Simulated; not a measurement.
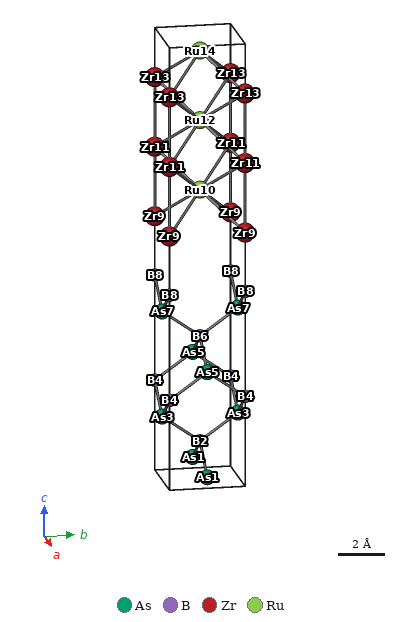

*The input geometry (ball-and-stick view of the cell of the calculation, seen slightly off an axis; atoms are numbered from 1 in the order of the input). An atom can appear more than once, as a periodic image.*

## Zr3Ru3B4As4: geometry relaxation (part 1 of 3)

System: Zr3Ru3B4As4 (interface cell, 14 atoms in the cell).
Method: DFT PBEsol, scalar-relativistic, plane waves, PAW, no spin polarisation.

The structure derives from an entry of the Crystallography Open Database. It belongs to a series of runs on one base structure; here: film shifted by (0, 0) in the plane. Figures and captions count atoms from 1; the log counts them from 0 in places.

### Input file
```yaml
crystal:
  lattice:
    - [3.3713973137, 0.0, 0.0]
    - [0.0, 3.3713973137, 0.0]
    - [0.0, 0.0, 20.0725607141]
  atoms:
    - { symbol: As, position: [0.0, 0.5, 0.024909627] }
    - { symbol: B, position: [-0.5, -0.5, 0.0842926309] }
    - { symbol: As, position: [-0.5, 0.0, 0.1436756348] }
    - { symbol: B, position: [-1.0, -1.0, 0.2030586387] }
    - { symbol: As, position: [-1.0, -0.5, 0.2624416426] }
    - { symbol: B, position: [-1.5, -1.5, 0.3218246465] }
    - { symbol: As, position: [-1.5, -1.0, 0.3812076504] }
    - { symbol: B, position: [-2.0, -2.0, 0.4405906543] }
    - { symbol: Zr, position: [-2.0, -2.0, 0.5736080624] }
    - { symbol: Ru, position: [-2.5, -2.5, 0.6522106699] }
    - { symbol: Zr, position: [-2.0, -2.0, 0.7308132774] }
    - { symbol: Ru, position: [-2.5, -2.5, 0.8094158849] }
    - { symbol: Zr, position: [-2.0, -2.0, 0.8880184924] }
    - { symbol: Ru, position: [-2.5, -2.5, 0.9666210998] }
basis:
  ecutwfc: 420
kpoints:
  mp_grid: { grid: [10, 10, 2] }
hamiltonian:
  xc: pbesol
scf:
  occupations: { method: gaussian, width: 0.1 }
output:
  forces: true
  stress: true
  eigenvalues: true
  populations: true
  write_density: true
  write_potential: true
  elf: true
  volumetric_format: npy
relax:
  adjacent_minimum: "off"
  f_tol: 0.02
  max_steps: 70
  cell: { fix: [a, b, gamma, alpha, beta], stress_tol: 0.15 }
```

Launched with:
```bash
dft run input.yaml --threads 4 --pin off --max-ram 10240MiB --backend cpu --events-out ev --progress --plain --runs-dir out
```

### What the program printed
```
Engine: dft, aarch64-unknown-linux-gnu
Pseudopotentials: kind: paw
Pseudopotential: As, paw, valence charge 15, recommended cutoff 420 eV (normal), As.paw
Pseudopotential: B, paw, valence charge 3, recommended cutoff 420 eV (normal), B.paw
Pseudopotential: Zr, paw, valence charge 12, recommended cutoff 420 eV (normal), Zr.paw
Pseudopotential: Ru, paw, valence charge 16, recommended cutoff 420 eV (normal), Ru.paw
Functional definition: PBEsol
  exchange = pbesol_x
  correlation = pbesol_c
Crystal: 14 atoms, lattice volume = 228.151 Å³
Basis set: ecut = 420 eV, 4459 PW (Γ), exchange–correlation on 48×48×270 points (8 copies of the dense FFT grid, shifted against one another)
Bands: 94, of which v1, the nominal top of the filled ones, is band 78 counted from 1 (77 counted from 0)
Symmetry: 4 space group operations
Space group: Pmm2 (ITA 25), of the structure as read, at distance tolerance 6.1e-5 Å
k-points: 72 of 200
Non-local potential: As, projectors of the file, l = 0: 2, l = 1: 2, l = 2: 3, l = 3: 1
Non-local potential: B, projectors of the file, l = 0: 2, l = 1: 2, l = 2: 1
Non-local potential: Zr, projectors of the file, l = 0: 3, l = 1: 2, l = 2: 2, l = 3: 2
Non-local potential: Ru, projectors of the file, l = 0: 3, l = 1: 2, l = 2: 2, l = 3: 1
PAW form: soft (Blöchl's): semilocal exchange-correlation on the pseudo side does not see the compensation charge
PAW frozen core: As, regenerated for the run's functional, and the local potential with it (the file was generated under x = pbe(κ = 0.804, μ = 0.2195149727645171), c = pbe(β = 0.06672455060314922))
PAW frozen core: B, regenerated for the run's functional, and the local potential with it (the file was generated under x = pbe(κ = 0.804, μ = 0.2195149727645171), c = pbe(β = 0.06672455060314922))
PAW frozen core: Zr, regenerated for the run's functional, and the local potential with it (the file was generated under x = pbe(κ = 0.804, μ = 0.2195149727645171), c = pbe(β = 0.06672455060314922))
PAW frozen core: Ru, regenerated for the run's functional, and the local potential with it (the file was generated under x = pbe(κ = 0.804, μ = 0.2195149727645171), c = pbe(β = 0.06672455060314922))
PAW one-centre angular grid: As, 590 points (default); XC on 64 Gauss nodes
PAW one-centre angular grid: B, 110 points (default); XC on 64 Gauss nodes
PAW one-centre angular grid: Zr, 590 points (default); XC on 64 Gauss nodes
PAW one-centre angular grid: Ru, 590 points (default); XC on 64 Gauss nodes
Initial density: superposition of atomic densities (neutral atoms: chi_scale 0, normalization atom), corrected by the library's trained network
Initial wavefunctions: pseudopotential atomic-orbital guess
Functional: x = pbesol(κ = 0.804, μ = 0.12345679012345678), c = pbesol(β = 0.046)
SCF iter   1: F=—  HF=-49695.564890 eV  |F-HF|=—  |Δ(HF+E_count)|=         —  Δρ=1.25e-2  dr2=4.73e0  ethr=1.77e-3  ⟨swp⟩=5.5  Hψ=23990  notcnv=0
preconditioner: auto → LDOS  [metal: Δε(μ)=0.002 eV  Ē_g=6.605 eV  σ=0.100 eV  W_gap=0.01  n_scr=60 (ndim 8)  ℏωp=20.3 eV  f_vac=0.011  D(μ)=4.87/eV (n_scr^D=24)  β→1.0]
SCF iter   2: F=—  HF=-49695.531533 eV  |F-HF|=—  |Δ(HF+E_count)|=   3.34e-2  Δρ=2.00e-2  dr2=3.70e0  ethr=1.77e-3  ⟨swp⟩=2.1  Hψ=8474  notcnv=0  defer=516
preconditioner: auto → Kerker (q_TF=auto, 2.561 Å⁻¹)  [metal: Δε(μ)=0.007 eV  Ē_g=6.470 eV  σ=0.100 eV  W_gap=0.04  n_scr=60 (ndim 8)  ℏωp=20.3 eV  f_vac=0.010  D(μ)=5.56/eV (n_scr^D=40)  β→0.5]
SCF iter   3: F=—  HF=-49695.388278 eV  |F-HF|=—  |Δ(HF+E_count)|=   1.43e-1  Δρ=4.48e-3  dr2=4.37e-1  ethr=1.77e-3  ⟨swp⟩=2.0  Hψ=8145  notcnv=0  defer=263
SCF iter   4: F=—  HF=-49695.378266 eV  |F-HF|=—  |Δ(HF+E_count)|=   1.00e-2  Δρ=2.06e-3  dr2=8.33e-2  ethr=2.80e-4  ⟨swp⟩=1.1  Hψ=6832  notcnv=0  defer=398
SCF iter   5: F=—  HF=-49695.373040 eV  |F-HF|=—  |Δ(HF+E_count)|=   5.23e-3  Δρ=5.75e-4  dr2=4.08e-3  ethr=5.34e-5  ⟨swp⟩=1.5  Hψ=6319  notcnv=0  defer=398
SCF iter   6: F=—  HF=-49695.372475 eV  |F-HF|=—  |Δ(HF+E_count)|=   5.65e-4  Δρ=2.39e-4  dr2=1.10e-3  ethr=2.62e-6  ⟨swp⟩=2.0  Hψ=8057  notcnv=0  defer=398
SCF iter   7: F=—  HF=-49695.372376 eV  |F-HF|=—  |Δ(HF+E_count)|=   9.87e-5  Δρ=1.17e-4  dr2=1.94e-4  ethr=7.02e-7  ⟨swp⟩=2.0  Hψ=10224  notcnv=0  defer=398
SCF iter   8: F=—  HF=-49695.372348 eV  |F-HF|=—  |Δ(HF+E_count)|=   2.83e-5  Δρ=5.75e-5  dr2=5.34e-5  ethr=1.24e-7  ⟨swp⟩=2.0  Hψ=10618  notcnv=0  defer=398
SCF iter   9: F=—  HF=-49695.372554 eV  |F-HF|=—  |Δ(HF+E_count)|=   2.06e-4  Δρ=2.52e-5  dr2=9.79e-6  ethr=3.43e-8  ⟨swp⟩=2.0  Hψ=10740  notcnv=0  defer=419
SCF iter  10: F=—  HF=-49695.372554 eV  |F-HF|=—  |Δ(HF+E_count)|=   1.66e-7  Δρ=1.13e-5  dr2=3.26e-6  ethr=6.28e-9  ⟨swp⟩=2.0  Hψ=7318  notcnv=0  defer=419
SCF iter  11: F=—  HF=-49695.372554 eV  |F-HF|=—  |Δ(HF+E_count)|=   3.69e-8  Δρ=5.32e-6  dr2=1.01e-6  ethr=2.09e-9  ⟨swp⟩=2.0  Hψ=10146  notcnv=0  defer=419
SCF iter  12: F=—  HF=-49695.372554 eV  |F-HF|=—  |Δ(HF+E_count)|=   1.17e-7  Δρ=3.07e-6  dr2=3.37e-7  ethr=6.51e-10  ⟨swp⟩=2.0  Hψ=7763  notcnv=0  defer=419
SCF iter  13: F=-49695.372554 eV  HF=-49695.372554 eV  |F-HF|=5.05e-8  |Δ(HF+E_count)|=   1.71e-8  Δρ=1.54e-6  dr2=5.26e-8  ethr=6.41e-11  ⟨swp⟩=12.9  Hψ=50204  notcnv=0
SCF 1 converged in 13 iterations: F = -49695.372554 eV  dr2 = 5.26e-8
  greatest PAW one-centre occupation: 1.000 electrons in one spin orbital (limit 2), on the As atom at site 0 (counted from 0), in its partial waves of l = 2
relax step   1: F+E_penalty+E_count = -49695.37255370 eV  Δ(F+E_penalty+E_count) = +0.000e0 eV  max|allowed force component| = 7.886e0 eV/Å  Δτ_max = 0.0000 Å  P = +1.563 GPa  Ω = 228.151 Å³  fix = [a, b, alpha, beta, gamma]  reactions: a +9.959, b -7.221 GPa  (13 SCF iters, dr2 threshold 1.00e-7 eV, accepted)
Crystal: 14 atoms, lattice volume = 226.917 Å³
Basis set: ecut = 420 eV, 4435 PW (Γ), exchange–correlation on 48×48×270 points (8 copies of the dense FFT grid, shifted against one another)
Initial density: handed on by an earlier stage of this run
Initial wavefunctions: those handed on with the density
iter 1 solved again at ethr=1.13e-3 eV; its pass at ethr=3.10e-3 eV (dr2=1.76e0 eV) is discarded
SCF iter   1: F=—  HF=-49697.150963 eV  |F-HF|=—  |Δ(HF+E_count)|=         —  Δρ=1.53e-2  dr2=1.68e0  ethr=1.13e-3  ⟨swp⟩=1.1  Hψ=32457  notcnv=0
preconditioner: auto → Kerker (q_TF=auto, 2.563 Å⁻¹)  [metal: Δε(μ)=0.023 eV  Ē_g=6.412 eV  σ=0.100 eV  W_gap=0.13  n_scr=60 (ndim 8)  ℏωp=20.3 eV  f_vac=0.006  D(μ)=5.16/eV (n_scr^D=32)]
SCF iter   2: F=—  HF=-49697.074311 eV  |F-HF|=—  |Δ(HF+E_count)|=   7.67e-2  Δρ=8.08e-3  dr2=5.34e-1  ethr=1.08e-3  ⟨swp⟩=1.0  Hψ=6770  notcnv=0
SCF iter   3: F=—  HF=-49697.034896 eV  |F-HF|=—  |Δ(HF+E_count)|=   3.94e-2  Δρ=1.31e-3  dr2=5.77e-2  ethr=3.42e-4  ⟨swp⟩=1.6  Hψ=7239  notcnv=0  defer=2
SCF iter   4: F=—  HF=-49697.031659 eV  |F-HF|=—  |Δ(HF+E_count)|=   3.24e-3  Δρ=6.89e-4  dr2=2.06e-2  ethr=3.70e-5  ⟨swp⟩=2.0  Hψ=7334  notcnv=0  defer=4
SCF iter   5: F=—  HF=-49697.031007 eV  |F-HF|=—  |Δ(HF+E_count)|=   6.53e-4  Δρ=3.96e-4  dr2=7.39e-3  ethr=1.32e-5  ⟨swp⟩=2.0  Hψ=7137  notcnv=0  defer=4
SCF iter   6: F=—  HF=-49697.030615 eV  |F-HF|=—  |Δ(HF+E_count)|=   3.92e-4  Δρ=1.68e-4  dr2=1.26e-3  ethr=4.74e-6  ⟨swp⟩=1.0  Hψ=6827  notcnv=0  defer=5
SCF iter   7: F=—  HF=-49697.030763 eV  |F-HF|=—  |Δ(HF+E_count)|=   1.48e-4  Δρ=8.38e-5  dr2=1.93e-4  ethr=8.05e-7  ⟨swp⟩=2.0  Hψ=8886  notcnv=0  defer=6
SCF iter   8: F=—  HF=-49697.030743 eV  |F-HF|=—  |Δ(HF+E_count)|=   1.94e-5  Δρ=4.56e-5  dr2=6.22e-5  ethr=1.24e-7  ⟨swp⟩=2.0  Hψ=10130  notcnv=0  defer=6
SCF iter   9: F=—  HF=-49697.030738 eV  |F-HF|=—  |Δ(HF+E_count)|=   5.06e-6  Δρ=2.35e-5  dr2=2.90e-5  ethr=3.98e-8  ⟨swp⟩=2.0  Hψ=7902  notcnv=0  defer=7
SCF iter  10: F=—  HF=-49697.030737 eV  |F-HF|=—  |Δ(HF+E_count)|=   1.22e-6  Δρ=1.06e-5  dr2=9.68e-6  ethr=1.86e-8  ⟨swp⟩=1.2  Hψ=6588  notcnv=0  defer=7
SCF iter  11: F=—  HF=-49697.030736 eV  |F-HF|=—  |Δ(HF+E_count)|=   4.99e-7  Δρ=6.33e-6  dr2=1.87e-6  ethr=6.21e-9  ⟨swp⟩=1.4  Hψ=6684  notcnv=0  defer=7
SCF iter  12: F=-49697.030736 eV  HF=-49697.030736 eV  |F-HF|=4.29e-7  |Δ(HF+E_count)|=   6.35e-8  Δρ=3.86e-6  dr2=3.49e-7  ethr=8.97e-10  ⟨swp⟩=11.8  Hψ=49989  notcnv=0
SCF 2 converged in 12 iterations: F = -49697.030736 eV  dr2 = 3.49e-7
[... from here on the iterations of each SCF are left out, up to the last one ...]
  Residual-converged pass: ⟨swp⟩=1.0  Hψ=7056  notcnv=0  max |occ|·‖R‖ = 7.1e-9 eV (tolerance 1.0e-8 eV)  dr2=3.49e-7  dr2_onsite=1.43e-7  max |Δocc| = 6.4e-12
relax step   2: F+E_penalty+E_count = -49697.03073592 eV  Δ(F+E_penalty+E_count) = -1.658e0 eV  max|allowed force component| = 2.140e0 eV/Å  Δτ_max = 0.1946 Å  P = -1.921 GPa  Ω = 226.917 Å³  energy of the carried Pulay correction = +4.857e-4 eV  fix = [a, b, alpha, beta, gamma]  reactions: a +0.800, b -7.269 GPa  (12 SCF iters, dr2 threshold 1.40e-6 eV, accepted)
Crystal: 14 atoms, lattice volume = 225.566 Å³
preconditioner: auto → Kerker (q_TF=auto, 2.566 Å⁻¹)  [metal: Δε(μ)=0.008 eV  Ē_g=6.459 eV  σ=0.100 eV  W_gap=0.05  n_scr=60 (ndim 8)  ℏωp=20.4 eV  f_vac=0.003  D(μ)=7.24/eV (n_scr^D=50)]
SCF 3 converged in 10 iterations: F = -49697.350605 eV  dr2 = 3.86e-7
relax step   3: F+E_penalty+E_count = -49697.35060547 eV  Δ(F+E_penalty+E_count) = -3.199e-1 eV  max|allowed force component| = 1.238e0 eV/Å  Δτ_max = 0.1987 Å  P = -2.436 GPa  Ω = 225.566 Å³  energy of the carried Pulay correction = +1.021e-3 eV  fix = [a, b, alpha, beta, gamma]  reactions: a -0.980, b -6.936 GPa  (10 SCF iters, dr2 threshold 1.40e-6 eV, accepted)
Crystal: 14 atoms, lattice volume = 225.831 Å³
preconditioner: auto → Kerker (q_TF=auto, 2.565 Å⁻¹)  [metal: Δε(μ)=0.014 eV  Ē_g=6.447 eV  σ=0.100 eV  W_gap=0.08  n_scr=60 (ndim 8)  ℏωp=20.4 eV  f_vac=0.003  D(μ)=5.02/eV (n_scr^D=32)]
SCF 4 converged in 12 iterations: F = -49697.608974 eV  dr2 = 3.30e-7
relax step   4: F+E_penalty+E_count = -49697.60897362 eV  Δ(F+E_penalty+E_count) = -2.584e-1 eV  max|allowed force component| = 7.132e-1 eV/Å  Δτ_max = 0.1329 Å  P = -3.017 GPa  Ω = 225.831 Å³  energy of the carried Pulay correction = +9.156e-4 eV  fix = [a, b, alpha, beta, gamma]  reactions: a -3.575, b -7.342 GPa  (12 SCF iters, dr2 threshold 1.40e-6 eV, accepted)
Crystal: 14 atoms, lattice volume = 229.049 Å³
preconditioner: auto → Kerker (q_TF=auto, 2.559 Å⁻¹)  [metal: Δε(μ)=0.001 eV  Ē_g=6.405 eV  σ=0.100 eV  W_gap=0.00  n_scr=60 (ndim 8)  ℏωp=20.2 eV  f_vac=0.004  D(μ)=6.29/eV (n_scr^D=42)]
SCF 5 converged in 11 iterations: F = -49697.678881 eV  dr2 = 9.07e-7
relax step   5: F+E_penalty+E_count = -49697.67888141 eV  Δ(F+E_penalty+E_count) = -6.991e-2 eV  max|allowed force component| = 2.248e-1 eV/Å  Δτ_max = 0.1171 Å  P = -4.791 GPa  Ω = 229.049 Å³  energy of the carried Pulay correction = -3.520e-4 eV  fix = [a, b, alpha, beta, gamma]  reactions: a -6.227, b -7.970 GPa  (11 SCF iters, dr2 threshold 1.40e-6 eV, accepted)
Crystal: 14 atoms, lattice volume = 228.658 Å³
preconditioner: auto → Kerker (q_TF=auto, 2.560 Å⁻¹)  [metal: Δε(μ)=0.008 eV  Ē_g=6.362 eV  σ=0.100 eV  W_gap=0.04  n_scr=60 (ndim 8)  ℏωp=20.2 eV  f_vac=0.003  D(μ)=6.07/eV (n_scr^D=42)]
the search or the solves at the SCF's close seem to have found levels that the self-consistency loop had missed (the run counts 1). By its estimate they hold under 1e-12 electrons; where the run keeps them, the occupations were computed again with them
SCF 6 converged in 9 iterations: F = -49697.687081 eV  dr2 = 1.40e-6
relax step   6: F+E_penalty+E_count = -49697.68708142 eV  Δ(F+E_penalty+E_count) = -8.200e-3 eV  max|allowed force component| = 7.626e-2 eV/Å  Δτ_max = 0.0172 Å  P = -4.532 GPa  Ω = 228.658 Å³  energy of the carried Pulay correction = -1.989e-4 eV  fix = [a, b, alpha, beta, gamma]  reactions: a -5.848, b -7.779 GPa  (9 SCF iters, dr2 threshold 1.40e-6 eV, accepted)
Crystal: 14 atoms, lattice volume = 228.507 Å³
preconditioner: auto → Kerker (q_TF=auto, 2.560 Å⁻¹)  [metal: Δε(μ)=0.002 eV  Ē_g=6.373 eV  σ=0.100 eV  W_gap=0.01  n_scr=60 (ndim 8)  ℏωp=20.3 eV  f_vac=0.003  D(μ)=5.80/eV (n_scr^D=40)]
SCF 7 converged in 9 iterations: F = -49697.688643 eV  dr2 = 9.90e-8
relax step   7: F+E_penalty+E_count = -49697.68864267 eV  Δ(F+E_penalty+E_count) = -1.561e-3 eV  max|allowed force component| = 3.970e-2 eV/Å  Δτ_max = 0.0147 Å  P = -4.367 GPa  Ω = 228.507 Å³  energy of the carried Pulay correction = -1.395e-4 eV  fix = [a, b, alpha, beta, gamma]  reactions: a -5.611, b -7.599 GPa  (9 SCF iters, dr2 threshold 3.63e-7 eV, accepted)
Crystal: 14 atoms, lattice volume = 228.721 Å³
preconditioner: auto → Kerker (q_TF=auto, 2.560 Å⁻¹)  [metal: Δε(μ)=0.013 eV  Ē_g=6.366 eV  σ=0.100 eV  W_gap=0.07  n_scr=60 (ndim 8)  ℏωp=20.2 eV  f_vac=0.003  D(μ)=6.21/eV (n_scr^D=42)]
the search or the solves at the SCF's close seem to have found levels that the self-consistency loop had missed (the run counts 1). By its estimate they hold under 1e-12 electrons; where the run keeps them, the occupations were computed again with them
SCF 8 converged in 11 iterations: F = -49697.688298 eV  dr2 = 1.13e-8
relax step   8: F+E_penalty+E_count = -49697.68829806 eV  Δ(F+E_penalty+E_count) = +3.446e-4 eV  max|allowed force component| = 6.807e-2 eV/Å  Δτ_max = 0.0109 Å  P = -4.473 GPa  Ω = 228.721 Å³  energy of the carried Pulay correction = -2.233e-4 eV  fix = [a, b, alpha, beta, gamma]  (11 SCF iters, dr2 threshold 9.85e-8 eV, rejected (line search))
Crystal: 14 atoms, lattice volume = 228.670 Å³
preconditioner: auto → Kerker (q_TF=auto, 2.560 Å⁻¹)  [metal: Δε(μ)=0.009 eV  Ē_g=6.364 eV  σ=0.100 eV  W_gap=0.05  n_scr=60 (ndim 8)  ℏωp=20.2 eV  f_vac=0.003  D(μ)=6.25/eV (n_scr^D=42)]
SCF 9 converged in 11 iterations: F = -49697.688785 eV  dr2 = 8.63e-10
relax step   9: F+E_penalty+E_count = -49697.68878464 eV  Δ(F+E_penalty+E_count) = -1.420e-4 eV  max|allowed force component| = 6.179e-3 eV/Å  Δτ_max = 0.0052 Å  P = -4.449 GPa  Ω = 228.670 Å³  energy of the carried Pulay correction = -2.033e-4 eV  fix = [a, b, alpha, beta, gamma]  reactions: a -5.691, b -7.629 GPa  (11 SCF iters, accepted)
Initial wavefunctions: pseudopotential atomic-orbital guess (no wavefunctions were taken with the density)
iter 1 solved again at ethr=3.04e-7 eV; its pass at ethr=3.10e-3 eV (dr2=4.74e-4 eV) is discarded
```

Timing: the PBEsol cell relaxation behind this (14 atoms in its input) took 11 min of wall time on 4 threads of Arm Neoverse V2, with a peak memory of 1.7 GiB. The host was shared, so the time is rough. The program was a development build.
